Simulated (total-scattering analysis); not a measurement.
# Thermal motion in the spinel solid solution Zn(Al₀.₇₆,Cr₀.₂₄)₂O₄

448 atoms of the spinel solid solution Zn(Al₀.₇₆,Cr₀.₂₄)₂O₄ were heated step by step at zero pressure. The method: classical molecular dynamics, Morse and Coulomb pair potential with partial charges (Pedone, Malavasi, Menziani, Cormack and Segre, J. Phys. Chem. B 110, 11780 (2006)). On the left stands the X-ray G(r) at three temperatures, each an average over 5.2 ps, on the right the mean square displacement along one direction. The runs at 2120 and 2920 K are left out, neither a sound crystal nor a full liquid.

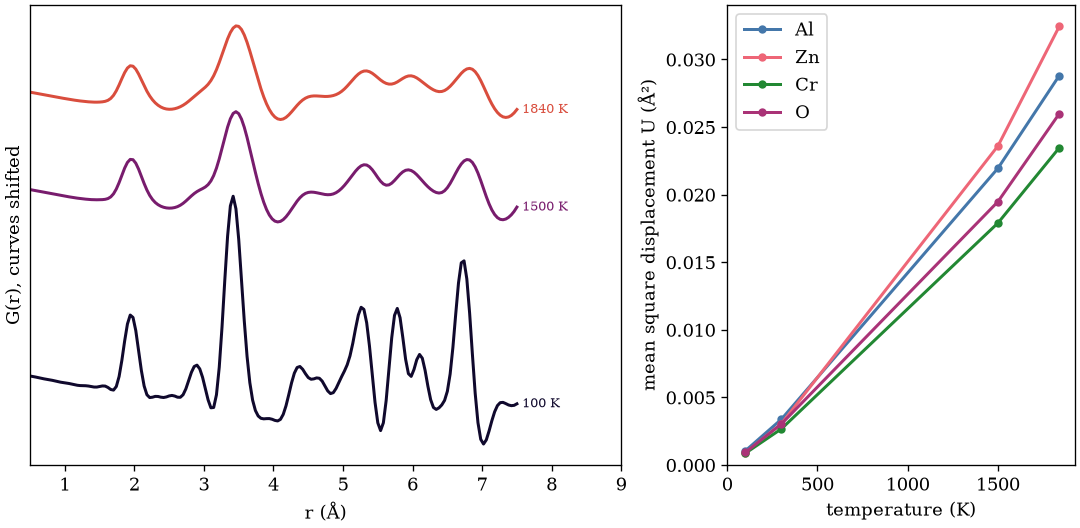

The peaks of G(r) are the distances between atoms; small ripples between them can come from the limited range of Q. Heating makes them wider and lower, since every atom swings further: U of O grows from 0.0030 Å² at 300 K to 0.026 Å² at 1840 K. Over that range T rises 6.1-fold and U between 8.5-fold (Al) and 10.6-fold (Zn), more than in proportion, since the vibrations aren't quite harmonic. The motion is classical, so U goes to zero with the temperature; real atoms keep their zero-point motion. None of the runs shown melted in its few picoseconds. A small perfect crystal without a surface can be heated well beyond its melting point before it melts.

Values given without a source come from calculations.

Measured cost: 86 s on 1 thread of AMD EPYC 9R45 (Zen 5), shared host (LAMMPS, dynamics of 58013 steps in all, Al97Zn64Cr31O256, 448 atoms).
